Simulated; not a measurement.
# Preparing CaWO4 (C2/c) as a host crystal, part 2 of 3

Aim: the runs on the perfect crystal CaWO4 (C2/c) that a defect calculation needs first.

Plane-wave PAW DFT, LDA; relaxation of the host's cell and atoms; PAW set soft_1 (the session's first sound run).

So far: The structure; Host cell relaxation.

## Step 3: Dielectric tensors of the host

The response to a uniform electric field gives the electronic dielectric tensor.

This step: plane-wave PAW DFPT, PBEsol; dielectric tensors, Born charges and zone-centre modes of the host; PAW set soft_1.

eps/input.yaml reads:

```yaml
crystal:
  lattice:
    - [3.5957385835, -5.5020994291, -0.0077791043]
    - [3.5957385835, 5.5020994291, -0.0077791043]
    - [-3.5080536913, 0.0, 3.6926760511]
  atoms:
    - { symbol: Ca, position: [0.6262354619, 0.3737645381, 0.25] }
    - { symbol: Ca, position: [0.3737645381, 0.6262354619, 0.75] }
    - { symbol: W, position: [0.1183950208, 0.8816049792, 0.25] }
    - { symbol: W, position: [0.8816049792, 0.1183950208, 0.75] }
    - { symbol: O, position: [0.94548608, 0.3683220218, 0.6668945124] }
    - { symbol: O, position: [0.6316779782, 0.05451392, 0.8331054876] }
    - { symbol: O, position: [0.05451392, 0.6316779782, 0.3331054876] }
    - { symbol: O, position: [0.3683220218, 0.94548608, 0.1668945124] }
    - { symbol: O, position: [0.2747473796, 0.2060116049, 0.6607408981] }
    - { symbol: O, position: [0.7939883951, 0.7252526204, 0.8392591019] }
    - { symbol: O, position: [0.7252526204, 0.7939883951, 0.3392591019] }
    - { symbol: O, position: [0.2060116049, 0.2747473796, 0.1607408981] }
basis:
  ecutwfc: 420
hamiltonian:
  xc: pbesol
  pseudopotentials: { kind: paw, paw: { folder: soft_1 }, xc_functional: pbe }
kpoints:
  mp_grid: { grid: [5, 5, 7] }
scf:
  occupations: { method: fixed }
  max_iter: 100
phonons:
  method: dfpt
  dielectric: true
  rigid_motions: translations
```

The run is started by

```bash
$ dft run input.yaml --threads 4 --pin off --max-ram 15073MiB --backend cpu --events-out ev --progress --plain --runs-dir out
```

Numbers of over 12 decimals in the logs are rounded to 6 here.

Log:

```text
[...]
Crystal: 12 atoms, lattice volume = 145.812 Å³
Basis set: ecut = 420 eV, 2867 PW (Γ), exchange–correlation on 90×90×72 points (8 copies of the dense FFT grid, shifted against one another)
Bands: 60, of which v1, the nominal top of the filled ones, is band 48 counted from 1 (47 counted from 0)
Symmetry: 4 space group operations
k-points: 88 of 175 (irreducible under 1 space group operation, time reversal used)
[...]
SCF iter   1: F=—  HF=-28610.217127 eV  |F-HF|=—  |Δ(HF+E_count)|=         —  Δρ=1.05e-1  dr2=3.27e1  ethr=3.10e-3  ⟨swp⟩=6.4  Hψ=23483  notcnv=0  defer=787
[...]
SCF iter  13: F=-28601.263209 eV  HF=-28601.263209 eV  |F-HF|=1.46e-11  |Δ(HF+E_count)|=  2.91e-11  Δρ=6.93e-8  dr2=9.21e-12  ethr=1.00e-12  ⟨swp⟩=6.0  Hψ=21836  notcnv=0
SCF 1 converged in 13 iterations: F = -28601.263209 eV  dr2 = 9.21e-12
[...]
NSCF: frozen V_eff on 11 k-points
DFPT response loops at Γ: preconditioner auto → Resta (q_TF=auto, 2.545 Å⁻¹)  ε∞=3.9 (no band partly filled); β = 1.00, the filter's whole step (`scf.mixing.beta` (0.50) is not read by the response loops at its default; [...]
SCF converged after 13 iterations
Free energy (F): -28601.263209 eV
[...]
Internal energy: -28601.263209 eV  (E = F + TS)
E sigma→0 (E₀):  -28601.263209 eV
Fermi energy:    8.143386 eV
[...]
--- Band table (eV; the first three rows and the last of 88) ---
[...]
[... further k-points left out ...]
--- Phonons (Γ-DFPT): 12 representative perturbations + reference, on 88 of 175 k-points (Σ response iterations 48) ---
  k mesh reduced under 1 symmetry operation, with k and −k counted as one. Each operation leaves every solved perturbation unchanged. A smaller set is not considered because the run solves the response to a homogeneous field
  ASR residual: 7.227e-5 → 0.000e0 eV/Å²; symmetrization residual: 5.684e-6 eV/Å²
  ASR residual per site (eV/Å²): 7.23e-5 7.23e-5 1.68e-5 1.68e-5 1.05e-5 1.05e-5 1.05e-5 1.05e-5 4.61e-6 4.61e-6 4.61e-6 4.61e-6
  Γ frequencies (cm⁻¹): 0.00 0.00 0.00 75.44 102.86 109.19 137.69 141.17 173.37 201.90 211.95 215.67 221.87 222.63 238.11 243.90 263.13 293.16 311.59 316.21 326.33 330.91 340.68 407.15 411.83 423.99 440.47 463.62 777.75 784.76 792.48 810.54 819.97 834.78 [...]
  ε∞ (high-frequency dielectric tensor):
        4.049608     0.000000    -0.091257
        0.000000     4.135849    -0.000000
       -0.091256    -0.000000     4.053805
  ε⁰ (static dielectric tensor: ions relaxed, cell fixed):
       16.901533    -0.000000    -3.915392
       -0.000000    10.503478    -0.000000
       -3.915392    -0.000000    13.536967
  ε⁰ − ε∞ (ionic part):
       12.851925    -0.000000    -3.824136
       -0.000000     6.367628    -0.000000
       -3.824136    -0.000000     9.483162
  softest optical mode at Γ: 75.44 cm⁻¹; the repairs (sum rule, projections) moved no ω² at Γ by more than (2.00 cm⁻¹)²
  Born effective charges Z* (e; rows j = field, columns β = displacement):
    site 0:
         2.97661    0.00000   -0.15051
         0.00000    2.63255   -0.00000
         0.23961   -0.00000    2.94020
    site 1:
         2.97661    0.00000   -0.15051
         0.00000    2.63255   -0.00000
         0.23961   -0.00000    2.94020
    site 2:
         4.72846    0.00000   -0.02234
         0.00000    5.22772   -0.00000
        -0.65221   -0.00000    4.67458
    site 3:
         4.72846    0.00000   -0.02234
         0.00000    5.22772   -0.00000
        -0.65221   -0.00000    4.67458
    site 4:
        -2.55654   -0.97001    0.22176
        -0.99635   -2.02495    0.25219
         0.30304    0.05199   -1.13964
    site 5:
        -2.55654    0.97001    0.22176
         0.99635   -2.02495   -0.25219
         0.30304   -0.05199   -1.13964
    site 6:
        -2.55654   -0.97001    0.22176
        -0.99635   -2.02495    0.25219
         0.30304    0.05199   -1.13964
    site 7:
        -2.55654    0.97001    0.22176
         0.99635   -2.02495   -0.25219
         0.30304   -0.05199   -1.13964
    site 8:
        -1.29600    0.12694   -0.13534
        -0.09306   -1.90518   -0.90455
        -0.09674   -0.95229   -2.66775
    site 9:
        -1.29600   -0.12694   -0.13534
         0.09306   -1.90518    0.90455
        -0.09674    0.95229   -2.66775
    site 10:
        -1.29600    0.12694   -0.13534
[...]
site 11:
[...]
Z* charge neutrality: 1.454e-5 e pre-enforcement
  k-mesh period / interband length: 28.2 Å / 1.08 Å = 26.10 at k = (0.0000, 0.0000, 0.0000), direct gap 4.046 eV — 14 or more, which is no proof of convergence
  optical modes at Γ without the LO–TO term, one row a degenerate level:
      ω (cm⁻¹)  modes    IR ((D/Å)²/amu)
[...]
optical modes at Γ + LO–TO along q̂ = [1.0000, 0.0000, 0.0000]:
      ω (cm⁻¹)  modes    IR ((D/Å)²/amu)
[...]
optical modes at Γ + LO–TO along q̂ = [0.0000, 1.0000, 0.0000]:
      ω (cm⁻¹)  modes    IR ((D/Å)²/amu)
[...]
optical modes at Γ + LO–TO along q̂ = [0.0000, 0.0000, 1.0000]:
      ω (cm⁻¹)  modes    IR ((D/Å)²/amu)
[...]
411.83      1             0.0000
        423.99      1             0.0000
        440.47      1             5.0352
        463.62      1             0.8210
        784.76      1            45.6559
        792.48      1             0.0000
        810.30      1            43.8125
        819.97      1             0.0000
        834.78      1             0.0000
        893.65      1            58.6102
        916.71      1             0.0000
        923.79      1             0.6876
```

Run time: 10 min. Hardware: 4 threads of Arm Neoverse V2, shared host; peak memory 3.1 GiB; 40 min of CPU time.

Electronic dielectric tensor:

```
 4.05  0.00 -0.09
 0.00  4.14  0.00
-0.09  0.00  4.05
```

Static dielectric tensor:

```
16.90  0.00 -3.92
 0.00 10.50  0.00
-3.92  0.00 13.54
```

The principal values of the electronic dielectric tensor are 3.96, 4.14 and 4.14. The principal values of the static dielectric tensor are 10.50, 10.96 and 19.48.

## Step 4: Primitive cell on a dense mesh

A dense mesh gives the host's converged energy, against which the supercell's sampling is tested.

This step: plane-wave PAW DFT, LDA; single point of the host's primitive cell on a dense mesh; PAW set soft_1.

dense/input.yaml, as its differences from eps/input.yaml of step 3:

```diff
@@ -20,13 +20,10 @@
   ecutwfc: 420
+  xc_grid: 2
 hamiltonian:
-  xc: pbesol
+  xc: lda
   pseudopotentials: { kind: paw, paw: { folder: soft_1 }, xc_functional: pbe }
 kpoints:
-  mp_grid: { grid: [5, 5, 7] }
+  mp_grid: { grid: [6, 6, 7] }
 scf:
-  occupations: { method: fixed }
-  max_iter: 100
-phonons:
-  method: dfpt
-  dielectric: true
-  rigid_motions: translations
+  occupations: { method: fermi_dirac, width: 0.01 }
+  max_iter: 80
```

Log:

```text
[...]
Crystal: 12 atoms, lattice volume = 145.812 Å³
Basis set: ecut = 420 eV, 2867 PW (Γ), exchange–correlation on 90×90×72 points (8 copies of the dense FFT grid, shifted against one another)
Bands: 60, of which v1, the nominal top of the filled ones, is band 48 counted from 1 (47 counted from 0)
Symmetry: 4 space group operations
[...]
k-points: 76 of 252
[...]
SCF iter   1: F=—  HF=-28270.369585 eV  |F-HF|=—  |Δ(HF+E_count)|=         —  Δρ=1.05e-1  dr2=3.33e1  ethr=3.10e-3  ⟨swp⟩=9.6  Hψ=22501  notcnv=0  defer=9
[...]
SCF iter   9: F=-28261.046185 eV  HF=-28261.046185 eV  |F-HF|=7.76e-8  |Δ(HF+E_count)|=   6.38e-8  Δρ=6.98e-6  dr2=9.02e-8  ethr=1.52e-10  ⟨swp⟩=13.0  Hψ=15844  notcnv=0
SCF 1 converged in 9 iterations: F = -28261.046185 eV  dr2 = 9.02e-8
[...]
SCF converged after 9 iterations
Free energy (F): -28261.046185 eV
[...]
Internal energy: -28261.046185 eV  (E = F + TS)
E sigma→0 (E₀):  -28261.046185 eV
Fermi energy:    9.881253 eV
[...]
```

Wall time 10 s (4 threads); peak memory 0.75 GiB.

## Step 5: Self-consistent run

This step: plane-wave PAW DFT, LDA; single point of the defect-free supercell, a test of its k-points; PAW set soft_1.

System of this step: CaWO4 (C2/c). The structure is monoclinic, space group C2/c (No. 15). The conventional cell has a = 7.191 Å, b = 11.004 Å, c = 5.093 Å, α = 90.00°, β = 133.66°, γ = 90.00°. Nearest to Ca lie 8 O at 2.38 to 2.40 Å. Nearest to W lie 4 O at 1.78 to 1.80 Å. O has 1 W at 1.78 Å and 2 Ca at 2.38 to 2.39 Å nearest. O has 1 W at 1.80 Å and 2 Ca at 2.38 to 2.40 Å nearest. Farther neighbours and most contacts between anions are not listed.

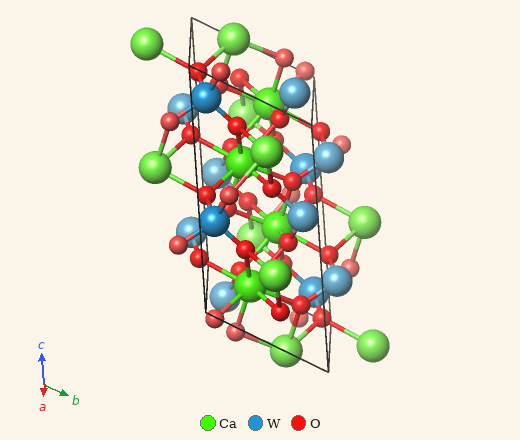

The cell of this step (calcium green, tungsten blue, oxygen red). Some periodic images of atoms are drawn too.

pristine.sampling/input.yaml reads:

```yaml
crystal:
  lattice:
    - [3.5957385835, -5.5020994291, -0.0077791043]
    - [3.5957385835, 5.5020994291, -0.0077791043]
    - [-7.0161073825, 0.0, 7.3853521022]
  atoms:
    - { symbol: Ca, position: [0.6262354619, 0.3737645381, 0.125] }
    - { symbol: Ca, position: [0.3737645381, 0.6262354619, 0.375] }
    - { symbol: W, position: [0.1183950208, 0.8816049792, 0.125] }
    - { symbol: W, position: [0.8816049792, 0.1183950208, 0.375] }
    - { symbol: O, position: [0.94548608, 0.3683220218, 0.3334472562] }
    - { symbol: O, position: [0.6316779782, 0.05451392, 0.4165527438] }
    - { symbol: O, position: [0.05451392, 0.6316779782, 0.1665527438] }
    - { symbol: O, position: [0.3683220218, 0.94548608, 0.0834472562] }
    - { symbol: O, position: [0.2747473796, 0.2060116049, 0.330370449] }
    - { symbol: O, position: [0.7939883951, 0.7252526204, 0.419629551] }
    - { symbol: O, position: [0.7252526204, 0.7939883951, 0.169629551] }
    - { symbol: O, position: [0.2060116049, 0.2747473796, 0.080370449] }
    - { symbol: Ca, position: [0.6262354619, 0.3737645381, 0.625] }
    - { symbol: Ca, position: [0.3737645381, 0.6262354619, 0.875] }
    - { symbol: W, position: [0.1183950208, 0.8816049792, 0.625] }
    - { symbol: W, position: [0.8816049792, 0.1183950208, 0.875] }
    - { symbol: O, position: [0.94548608, 0.3683220218, 0.8334472562] }
    - { symbol: O, position: [0.6316779782, 0.05451392, 0.9165527438] }
    - { symbol: O, position: [0.05451392, 0.6316779782, 0.6665527438] }
    - { symbol: O, position: [0.3683220218, 0.94548608, 0.5834472562] }
    - { symbol: O, position: [0.2747473796, 0.2060116049, 0.830370449] }
    - { symbol: O, position: [0.7939883951, 0.7252526204, 0.919629551] }
    - { symbol: O, position: [0.7252526204, 0.7939883951, 0.669629551] }
    - { symbol: O, position: [0.2060116049, 0.2747473796, 0.580370449] }
basis:
  ecutwfc: 420
  xc_grid: 2
hamiltonian:
  xc: lda
  pseudopotentials: { kind: paw, paw: { folder: soft_1 }, xc_functional: pbe }
kpoints:
  mp_grid: { grid: [1, 1, 1] }
scf:
  occupations: { method: fermi_dirac, width: 0.01 }
  max_iter: 80
```

Log:

```text
[...]
Crystal: 24 atoms, lattice volume = 291.625 Å³
Basis set: ecut = 420 eV, 5693 PW (Γ), exchange–correlation on 90×90×144 points (8 copies of the dense FFT grid, shifted against one another)
Bands: 120, of which v1, the nominal top of the filled ones, is band 96 counted from 1 (95 counted from 0)
Symmetry: 8 space group operations
[...]
k-points: 1
[...]
SCF iter   1: F=—  HF=-56540.331236 eV  |F-HF|=—  |Δ(HF+E_count)|=         —  Δρ=1.05e-1  dr2=6.69e1  ethr=3.10e-3  ⟨swp⟩=9.0  Hψ=581  notcnv=0  defer=1
[...]
SCF iter   9: F=-56521.591842 eV  HF=-56521.591842 eV  |F-HF|=4.46e-8  |Δ(HF+E_count)|=   2.26e-8  Δρ=5.62e-6  dr2=6.65e-8  ethr=1.52e-10  ⟨swp⟩=3.0  Hψ=225  notcnv=0
SCF 1 converged in 9 iterations: F = -56521.591842 eV  dr2 = 6.65e-8
[...]
SCF converged after 9 iterations
Free energy (F): -56521.591842 eV
[...]
Internal energy: -56521.591842 eV  (E = F + TS)
E sigma→0 (E₀):  -56521.591842 eV
Fermi energy:    9.893337 eV
[...]
```

Run time: 1 s. Hardware: 4 threads; peak memory 0.38 GiB; 3.3 s of CPU time.

Numbers from this step:

```
energy over dense mesh : 0.02086 eV/atom
```

(Part 2 of 3 ends here.)

[Logs are printed without paths, hosts, clocks, repeated set-up lines and the standing remarks that a program may print on its own settings, such as how far it seeks lower states.]

[Hosts, paths, dates, database ids (printed as entryN), source tags and the programs' standing remarks are cut or masked in the printed files.]

[Runs of the host that timed out are not shown.]

[For some hosts the program warned that the k-mesh of the response run may be too coarse for force constants and the static dielectric constant; such warnings are not always shown.]
